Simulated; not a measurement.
## Geometry relaxation of Hf$_{16}$O$_{31}$F (part 1 of 4)

The run: geometry relaxation of Hf$_{16}$O$_{31}$F (defect cell, 48 atoms in the cell). Method and program: DFT PBE, scalar-relativistic, plane waves, PAW, spin-polarised.

The structure derives from a Materials Project entry.

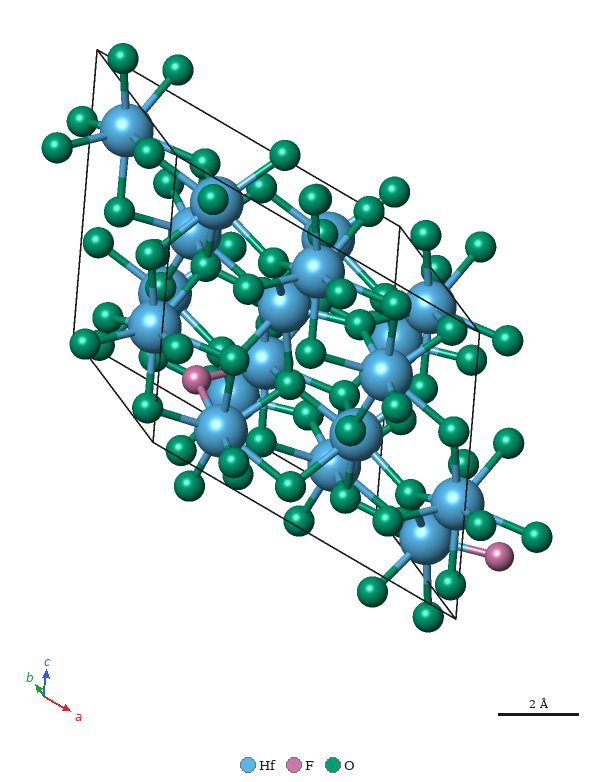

**Figure 1.** The starting structure (ball-and-stick view of the cell of the calculation, seen slightly off an axis; bonded neighbours outside the cell are drawn too). An atom can appear more than once, as a periodic image.

## Input file
```yaml
crystal:
  lattice:
    - [-5.219463, 5.004764, 5.032685]
    - [5.219463, -5.004764, 5.032685]
    - [5.219463, 5.004764, -5.032685]
  atoms:
    - { symbol: Hf, position: [0.2502078368, 0.1402446463, 0.1429889464], spin: 0.5 }
    - { symbol: Hf, position: [0.75446, 0.637223, 0.150243] }
    - { symbol: Hf, position: [0.75446, 0.137223, 0.650243] }
    - { symbol: Hf, position: [0.25446, 0.637223, 0.650243] }
    - { symbol: Hf, position: [0.00446, 0.104217, 0.367237] }
    - { symbol: Hf, position: [0.5047628521, 0.6031955191, 0.3650678631], spin: 0.5 }
    - { symbol: Hf, position: [0.50446, 0.104217, 0.867237] }
    - { symbol: Hf, position: [0.00446, 0.604217, 0.867237] }
    - { symbol: Hf, position: [0.9919953005, 0.3825894199, 0.1361479983], spin: 0.5 }
    - { symbol: Hf, position: [0.486981, 0.887223, 0.132763] }
    - { symbol: Hf, position: [0.486981, 0.387223, 0.632763] }
    - { symbol: Hf, position: [0.986981, 0.887223, 0.632763] }
    - { symbol: Hf, position: [0.736981, 0.354217, 0.349757] }
    - { symbol: Hf, position: [0.236981, 0.854217, 0.349757] }
    - { symbol: Hf, position: [0.236981, 0.354217, 0.849757] }
    - { symbol: Hf, position: [0.736981, 0.854217, 0.849757] }
    - { symbol: F, position: [0.2234246182, 0.3683002283, 0.2196485781], spin: 0.5 }
    - { symbol: O, position: [0.725311, 0.87357, 0.219614] }
    - { symbol: O, position: [0.725311, 0.37357, 0.719614] }
    - { symbol: O, position: [0.225311, 0.87357, 0.719614] }
    - { symbol: O, position: [0.9767048843, 0.0090765928, 0.1023935966] }
    - { symbol: O, position: [0.4819919131, 0.5073198531, 0.1107148792] }
    - { symbol: O, position: [0.475311, 0.005697, 0.601741] }
    - { symbol: O, position: [0.975311, 0.505697, 0.601741] }
    - { symbol: O, position: [0.476205, 0.11312, 0.097033] }
    - { symbol: O, position: [0.976205, 0.61312, 0.097033] }
    - { symbol: O, position: [0.976205, 0.11312, 0.597033] }
    - { symbol: O, position: [0.4762704461, 0.6105315286, 0.5911778705] }
    - { symbol: O, position: [0.726205, 0.379172, 0.113084] }
    - { symbol: O, position: [0.226205, 0.879172, 0.113084] }
    - { symbol: O, position: [0.226205, 0.379172, 0.613084] }
    - { symbol: O, position: [0.726205, 0.879172, 0.613084] }
    - { symbol: O, position: [0.2702233464, 0.1309007551, 0.4043065887] }
    - { symbol: O, position: [0.766088, 0.629172, 0.402967] }
    - { symbol: O, position: [0.766088, 0.129172, 0.902967] }
    - { symbol: O, position: [0.266088, 0.629172, 0.902967] }
    - { symbol: O, position: [0.5176179745, 0.3623085914, 0.387114425] }
    - { symbol: O, position: [0.016088, 0.86312, 0.386916] }
    - { symbol: O, position: [0.0121763377, 0.3576548146, 0.8833766707] }
    - { symbol: O, position: [0.516088, 0.86312, 0.886916] }
    - { symbol: O, position: [0.653956, 0.12357, 0.398259] }
    - { symbol: O, position: [0.1569595834, 0.6210789562, 0.4068375111] }
    - { symbol: O, position: [0.1591526224, 0.1185264472, 0.9014417849] }
    - { symbol: O, position: [0.653956, 0.62357, 0.898259] }
    - { symbol: O, position: [0.8969961221, 0.2576215863, 0.2758087167] }
    - { symbol: O, position: [0.403770961, 0.7561344816, 0.2845991425] }
    - { symbol: O, position: [0.403956, 0.255697, 0.780386] }
    - { symbol: O, position: [0.903956, 0.755697, 0.780386] }
magnetization:
  spin_polarized: true
basis:
  ecutwfc: 420
  fft_grid_basis: typed
kpoints:
  mp_grid: { grid: [2, 2, 2] }
hamiltonian:
  xc: pbe
  pseudopotentials: { kind: paw }
scf:
  occupations: { method: gaussian, width: 0.05 }
output:
  forces: true
  stress: false
  eigenvalues: false
  bader: false
  write_density: false
  volumetric_format: npy
  populations: true
relax:
  adjacent_minimum: "off"
  max_steps: 30
  f_tol: 0.05
```

Machine: 4 threads of Arm Neoverse V1, 24 GiB of memory available, shared host.

Command:
```bash
dft run input.yaml --threads 4 --pin off --max-ram 10240MiB --backend cpu --events-out ev --progress --plain --runs-dir out
```

## Log
```
settings of this run that can trade accuracy for cost: output.eigenvalues: false. Do not mix this run's numbers with those of runs without the same settings; the input reference describes each key
Engine: dft, aarch64-unknown-linux-gnu
Pseudopotentials: kind: paw
Pseudopotential: Hf, paw, valence charge 26, recommended cutoff 420 eV (normal), Hf.paw
Pseudopotential: F, paw, valence charge 7, recommended cutoff 420 eV (normal), F.paw
Pseudopotential: O, paw, valence charge 6, recommended cutoff 420 eV (normal), O.paw
Functional definition: PBE
  parameter kappa = 0.804
  parameter beta = 0.06672455060314922
  exchange = pbe_x(kappa = kappa, mu = beta*pi^2/3)
  correlation = pbe_c(beta = beta)
Crystal: 48 atoms, lattice volume = 525.859 Å³
Basis set: ecut = 420 eV, 10293 PW (Γ), exchange–correlation on 120×120×120 points (8 copies of the dense FFT grid, shifted against one another)
Bands: 367, of which v1, the nominal top of the filled ones, is band 305 counted from 1 (304 counted from 0)
Symmetry: 1 space group operations
Space group: P1 (ITA 1), of the structure as read, at distance tolerance 8.1e-5 Å
Magnetic group: BNS 1.1 (UNI 1), of the structure as read, at distance tolerance 8.1e-5 Å
k-points: 8
Non-local potential: Hf, projectors of the file, l = 0: 3, l = 1: 2, l = 2: 2, l = 3: 3
Non-local potential: F, projectors of the file, l = 0: 2, l = 1: 2, l = 2: 1
Non-local potential: O, projectors of the file, l = 0: 2, l = 1: 2, l = 2: 1
PAW form: soft (Blöchl's): semilocal exchange-correlation on the pseudo side does not see the compensation charge
PAW one-centre angular grid: Hf, 590 points (default); XC on 64 Gauss nodes
PAW one-centre angular grid: F, 110 points (default); XC on 64 Gauss nodes
PAW one-centre angular grid: O, 110 points (default); XC on 64 Gauss nodes
Initial density: superposition of atomic densities (chi_scale 0.1, normalization cell, long waves kept (reshape's long-wave potential 0.17 eV rms))
Starting moments: Σ|m| = 2 μB on 4 of 48 sites
Initial wavefunctions: pseudopotential atomic-orbital guess
Functional: x = pbe(κ = 0.804, μ = 0.2195149727645171), c = pbe(β = 0.06672455060314922)
SCF iter   1: F=—  HF=-270040.646544 eV  |F-HF|=—  |Δ(HF+E_count)|=         —  Δρ=6.09e-2 (↑6.09e-2 ↓5.27e-2)  dr2=7.18e1  dr2_m=2.96e-1  M=0.159 μB ∫|m|=0.497 μB  β_m=0.30  ethr=3.10e-3  ⟨swp⟩=5.1  Hψ=17326  notcnv=0  defer=280
Mixer restart at iter 1: flushing history
preconditioner: auto → Kerker (q_TF=auto, 2.796 Å⁻¹)  [metal: Δε(μ)=0.025 eV  Ē_g=19.032 eV  σ=0.050 eV  W_gap=0.28  n_scr=196 (ndim 8)  ℏωp=38.9 eV  f_vac=0.000  D(μ)=10.96/eV (n_scr^D=62)]
spin=Collinear: Kerker preconditioning applied to the charge; magnetization (m = ρ↑ − ρ↓) channel mixes plain (no charge-response kernel on spin).
SCF iter   2: F=—  HF=-270030.973966 eV  |F-HF|=—  |Δ(HF+E_count)|=    9.67e0  Δρ=3.62e-2 (↑3.62e-2 ↓3.19e-2)  dr2=3.26e1  dr2_m=1.75e-1  M=0.181 μB ∫|m|=0.431 μB  β_m=0.49  ethr=3.10e-3  ⟨swp⟩=2.1  Hψ=10781  notcnv=0  defer=837
SCF iter   3: F=—  HF=-270024.062674 eV  |F-HF|=—  |Δ(HF+E_count)|=    6.91e0  Δρ=1.48e-2 (↑1.46e-2 ↓1.48e-2)  dr2=9.44e0  dr2_m=2.21e-2  M=0.173 μB ∫|m|=0.288 μB  β_m=0.62  ethr=3.10e-3  ⟨swp⟩=2.2  Hψ=10766  notcnv=0  defer=855
SCF iter   4: F=—  HF=-270022.561802 eV  |F-HF|=—  |Δ(HF+E_count)|=    1.50e0  Δρ=6.45e-3 (↑6.15e-3 ↓6.45e-3)  dr2=2.22e0  dr2_m=1.42e-3  M=0.089 μB ∫|m|=0.118 μB  β_m=0.66  ethr=1.55e-3  ⟨swp⟩=3.4  Hψ=11779  notcnv=0  defer=861
SCF iter   5: F=—  HF=-270022.350886 eV  |F-HF|=—  |Δ(HF+E_count)|=   2.11e-1  Δρ=3.45e-3 (↑3.36e-3 ↓3.45e-3)  dr2=8.23e-1  dr2_m=9.23e-4  M=0.041 μB ∫|m|=0.066 μB  β_m=0.79  ethr=3.64e-4  ⟨swp⟩=3.6  Hψ=10065  notcnv=0  defer=863
SCF iter   6: F=—  HF=-270022.188683 eV  |F-HF|=—  |Δ(HF+E_count)|=   1.62e-1  Δρ=1.40e-3 (↑1.40e-3 ↓1.37e-3)  dr2=1.25e-1  dr2_m=4.11e-5  M=0.007 μB ∫|m|=0.018 μB  β_m=0.89  ethr=1.35e-4  ⟨swp⟩=4.3  Hψ=10883  notcnv=0  defer=855
SCF iter   7: F=—  HF=-270022.185938 eV  |F-HF|=—  |Δ(HF+E_count)|=         —  Δρ=9.69e-4 (↑9.31e-4 ↓9.69e-4)  dr2=4.08e-2  dr2_m=1.88e-5  M=0.008 μB ∫|m|=0.014 μB  β_m=0.89  ethr=2.06e-5  ⟨swp⟩=2.0  Hψ=10887  notcnv=0  defer=855
Mixer restart at iter 7: flushing history
SCF iter   8: F=—  HF=-270022.182060 eV  |F-HF|=—  |Δ(HF+E_count)|=   3.88e-3  Δρ=6.26e-4 (↑6.26e-4 ↓6.19e-4)  dr2=2.05e-2  dr2_m=1.62e-6  M=0.011 μB ∫|m|=0.014 μB  β_m=0.88  ethr=6.70e-6  ⟨swp⟩=2.1  Hψ=10323  notcnv=0  defer=854
SCF iter   9: F=—  HF=-270022.180937 eV  |F-HF|=—  |Δ(HF+E_count)|=   1.12e-3  Δρ=3.77e-4 (↑3.71e-4 ↓3.77e-4)  dr2=1.32e-2  dr2_m=1.42e-6  M=0.016 μB ∫|m|=0.017 μB  β_m=0.87  ethr=3.36e-6  ⟨swp⟩=2.0  Hψ=10782  notcnv=0  defer=854
SCF iter  10: F=—  HF=-270022.178927 eV  |F-HF|=—  |Δ(HF+E_count)|=   2.01e-3  Δρ=2.16e-4 (↑2.06e-4 ↓2.16e-4)  dr2=4.20e-3  dr2_m=7.09e-6  M=0.036 μB ∫|m|=0.036 μB  β_m=0.77  ethr=2.16e-6  ⟨swp⟩=2.0  Hψ=10622  notcnv=0  defer=858
SCF iter  11: F=—  HF=-270022.177736 eV  |F-HF|=—  |Δ(HF+E_count)|=   1.19e-3  Δρ=1.58e-4 (↑1.40e-4 ↓1.58e-4)  dr2=8.93e-4  dr2_m=3.18e-5  M=0.071 μB ∫|m|=0.071 μB  β_m=0.71  ethr=6.90e-7  ⟨swp⟩=2.1  Hψ=10823  notcnv=0  defer=864
SCF iter  12: F=—  HF=-270022.177977 eV  |F-HF|=—  |Δ(HF+E_count)|=   2.42e-4  Δρ=2.60e-4 (↑2.60e-4 ↓1.81e-4)  dr2=3.24e-4  dr2_m=1.99e-4  M=0.157 μB ∫|m|=0.158 μB  β_m=0.86  ethr=1.47e-7  ⟨swp⟩=2.2  Hψ=10789  notcnv=0  defer=864
SCF iter  13: F=—  HF=-270022.179017 eV  |F-HF|=—  |Δ(HF+E_count)|=   1.04e-3  Δρ=4.43e-4 (↑4.43e-4 ↓3.75e-4)  dr2=2.21e-4  dr2_m=7.88e-4  M=0.329 μB ∫|m|=0.332 μB  β_m=0.93  ethr=5.33e-8  ⟨swp⟩=2.8  Hψ=10796  notcnv=0  defer=864
SCF iter  14: F=—  HF=-270022.179782 eV  |F-HF|=—  |Δ(HF+E_count)|=   7.65e-4  Δρ=5.38e-4 (↑5.38e-4 ↓4.54e-4)  dr2=3.03e-4  dr2_m=1.17e-3  M=0.420 μB ∫|m|=0.424 μB  β_m=0.16  ethr=3.64e-8  ⟨swp⟩=2.4  Hψ=10781  notcnv=0  defer=864
SCF iter  15: F=-270022.182207 eV  HF=-270022.181322 eV  |F-HF|=8.84e-4  |Δ(HF+E_count)|=   1.54e-3  Δρ=6.48e-4 (↑6.48e-4 ↓5.38e-4)  dr2=5.22e-4  dr2_m=1.66e-3  M=0.559 μB ∫|m|=0.565 μB  β_m=0.26  ethr=3.64e-8  ⟨swp⟩=2.6  Hψ=10853  notcnv=0  defer=864
SCF iter  16: F=-270022.184862 eV  HF=-270022.184227 eV  |F-HF|=6.36e-4  |Δ(HF+E_count)|=   2.90e-3  Δρ=6.76e-4 (↑6.76e-4 ↓5.28e-4)  dr2=1.21e-3  dr2_m=1.67e-3  M=0.753 μB ∫|m|=0.764 μB  β_m=0.81  ethr=3.64e-8  ⟨swp⟩=3.2  Hψ=10849  notcnv=0  defer=864
SCF iter  17: F=-270022.179598 eV  HF=-270022.179114 eV  |F-HF|=4.84e-4  |Δ(HF+E_count)|=   5.11e-3  Δρ=4.41e-4 (↑4.41e-4 ↓4.00e-4)  dr2=9.35e-5  dr2_m=8.46e-4  M=0.339 μB ∫|m|=0.342 μB  β_m=0.75  ethr=3.64e-8  ⟨swp⟩=3.5  Hψ=15537  notcnv=0  defer=864  recentre
SCF iter  18: F=-270022.179384 eV  HF=-270022.178932 eV  |F-HF|=4.52e-4  |Δ(HF+E_count)|=   1.82e-4  Δρ=4.11e-4 (↑4.11e-4 ↓3.80e-4)  dr2=5.59e-5  dr2_m=7.48e-4  M=0.315 μB ∫|m|=0.317 μB  β_m=0.99  ethr=1.54e-8  ⟨swp⟩=2.0  Hψ=9938  notcnv=0  defer=864  recentre
SCF iter  19: F=-270022.183054 eV  HF=-270022.181968 eV  |F-HF|=1.09e-3  |Δ(HF+E_count)|=   3.04e-3  Δρ=6.24e-4 (↑6.24e-4 ↓6.10e-4)  dr2=9.27e-5  dr2_m=1.83e-3  M=0.600 μB ∫|m|=0.608 μB  β_m=0.11  ethr=9.18e-9  ⟨swp⟩=3.8  Hψ=15585  notcnv=0  defer=864  recentre
SCF iter  20: F=-270022.185738 eV  HF=-270022.185430 eV  |F-HF|=3.09e-4  |Δ(HF+E_count)|=   3.46e-3  Δρ=6.28e-4 (↑6.28e-4 ↓4.78e-4)  dr2=1.42e-3  dr2_m=1.38e-3  M=0.818 μB ∫|m|=0.833 μB  β_m=0.84  ethr=9.18e-9  ⟨swp⟩=3.7  Hψ=15672  notcnv=0  defer=864
SCF iter  21: F=-270022.185766 eV  HF=-270022.184761 eV  |F-HF|=1.00e-3  |Δ(HF+E_count)|=   6.68e-4  Δρ=6.21e-4 (↑6.21e-4 ↓6.08e-4)  dr2=1.23e-4  dr2_m=1.80e-3  M=0.777 μB ∫|m|=0.792 μB  β_m=0.70  ethr=9.18e-9  ⟨swp⟩=3.6  Hψ=14614  notcnv=0  defer=864
SCF iter  22: F=-270022.183599 eV  HF=-270022.182458 eV  |F-HF|=1.14e-3  |Δ(HF+E_count)|=   2.30e-3  Δρ=6.52e-4 (↑6.52e-4 ↓6.48e-4)  dr2=3.89e-5  dr2_m=2.03e-3  M=0.642 μB ∫|m|=0.652 μB  β_m=0.15  ethr=9.18e-9  ⟨swp⟩=3.4  Hψ=15559  notcnv=0  defer=864  recentre
SCF iter  23: F=-270022.187052 eV  HF=-270022.186331 eV  |F-HF|=7.21e-4  |Δ(HF+E_count)|=   3.87e-3  Δρ=5.50e-4 (↑5.50e-4 ↓5.49e-4)  dr2=1.12e-4  dr2_m=1.44e-3  M=0.868 μB ∫|m|=0.892 μB  β_m=0.68  ethr=6.39e-9  ⟨swp⟩=3.9  Hψ=15738  notcnv=0  defer=864
SCF iter  24: F=-270022.188219 eV  HF=-270022.188325 eV  |F-HF|=1.06e-4  |Δ(HF+E_count)|=   1.99e-3  Δρ=1.30e-4 (↑1.30e-4 ↓1.11e-4)  dr2=2.08e-4  dr2_m=6.34e-5  M=0.966 μB ∫|m|=1.011 μB  β_m=0.92  ethr=6.39e-9  ⟨swp⟩=3.9  Hψ=15918  notcnv=0  defer=864
SCF iter  25: F=-270022.187810 eV  HF=-270022.187527 eV  |F-HF|=2.83e-4  |Δ(HF+E_count)|=   7.98e-4  Δρ=4.11e-4 (↑4.11e-4 ↓3.51e-4)  dr2=2.37e-4  dr2_m=6.83e-4  M=0.919 μB ∫|m|=0.951 μB  β_m=0.92  ethr=6.39e-9  ⟨swp⟩=3.5  Hψ=15456  notcnv=0  defer=864  recentre
SCF iter  26: F=-270022.188311 eV  HF=-270022.188381 eV  |F-HF|=6.99e-5  |Δ(HF+E_count)|=   8.54e-4  Δρ=6.97e-5 (↑6.97e-5 ↓6.86e-5)  dr2=8.35e-5  dr2_m=1.95e-5  M=0.980 μB ∫|m|=1.036 μB  β_m=0.96  ethr=6.39e-9  ⟨swp⟩=3.8  Hψ=15737  notcnv=0  defer=864
SCF iter  27: F=-270022.188368 eV  HF=-270022.188387 eV  |F-HF|=1.94e-5  |Δ(HF+E_count)|=   6.48e-6  Δρ=3.01e-5 (↑3.01e-5 ↓1.77e-5)  dr2=2.15e-5  dr2_m=1.17e-6  M=0.976 μB ∫|m|=1.030 μB  β_m=0.98  ethr=6.39e-9  ⟨swp⟩=2.5  Hψ=12024  notcnv=0  defer=864
SCF iter  28: F=-270022.188373 eV  HF=-270022.188381 eV  |F-HF|=8.24e-6  |Δ(HF+E_count)|=   6.37e-6  Δρ=3.29e-5 (↑3.29e-5 ↓2.98e-5)  dr2=1.08e-5  dr2_m=3.39e-6  M=0.971 μB ∫|m|=1.023 μB  β_m=0.85  ethr=3.54e-9  ⟨swp⟩=2.2  Hψ=18877  notcnv=0
SCF iter  29: F=-270022.188381 eV  HF=-270022.188383 eV  |F-HF|=2.05e-6  |Δ(HF+E_count)|=   2.36e-6  Δρ=1.48e-5 (↑1.43e-5 ↓1.48e-5)  dr2=2.86e-6  dr2_m=8.25e-7  M=0.973 μB ∫|m|=1.025 μB  β_m=0.83  ethr=1.77e-9  ⟨swp⟩=4.1  Hψ=15490  notcnv=0
SCF iter  30: F=-270022.188383 eV  HF=-270022.188382 eV  |F-HF|=6.90e-7  |Δ(HF+E_count)|=   1.38e-6  Δρ=1.67e-5 (↑1.67e-5 ↓1.48e-5)  dr2=1.10e-6  dr2_m=1.05e-6  M=0.975 μB ∫|m|=1.030 μB  β_m=0.75  ethr=4.69e-10  ⟨swp⟩=1.5  Hψ=16785  notcnv=0
SCF iter  31: F=-270022.188384 eV  HF=-270022.188384 eV  |F-HF|=2.69e-7  |Δ(HF+E_count)|=   2.03e-6  Δρ=4.15e-6 (↑4.15e-6 ↓3.55e-6)  dr2=4.32e-7  dr2_m=3.18e-8  M=0.974 μB ∫|m|=1.028 μB  ethr=1.81e-10  ⟨swp⟩=3.0  Hψ=14200  notcnv=0
at 4 of the mixer's solves, the last at iteration 23, it left a direction of its history that read negative out of its fit and stepped the other way along it
SCF 1 converged in 31 iterations: F = -270022.188384 eV  dr2 = 4.32e-7
  greatest PAW one-centre occupation: 0.999 electrons in one spin orbital (limit 2), on the Hf atom at site 6 (counted from 0), in its partial waves of l = 0
relax step   1: F+E_penalty+E_count = -270022.18838378 eV  Δ(F+E_penalty+E_count) = +0.000e0 eV  max|allowed force component| = 4.474e0 eV/Å  Δτ_max = 0.0000 Å  (31 SCF iters, dr2 threshold 6.25e-5 eV, accepted)
Initial density: handed on by an earlier stage of this run
Starting moments: Σ|m| = 2 μB on 4 of 48 sites; this step starts from the density that it was given
Initial wavefunctions: those handed on with the density
iter 1 solved again at ethr=1.83e-4 eV; its pass at ethr=3.10e-3 eV (dr2=1.12e0 eV) is discarded
```

Cost: the run behind this (48 atoms in its input) took 15 min on 4 threads of Arm Neoverse V1. The machine was shared, so the time is rough. The program was a development build.
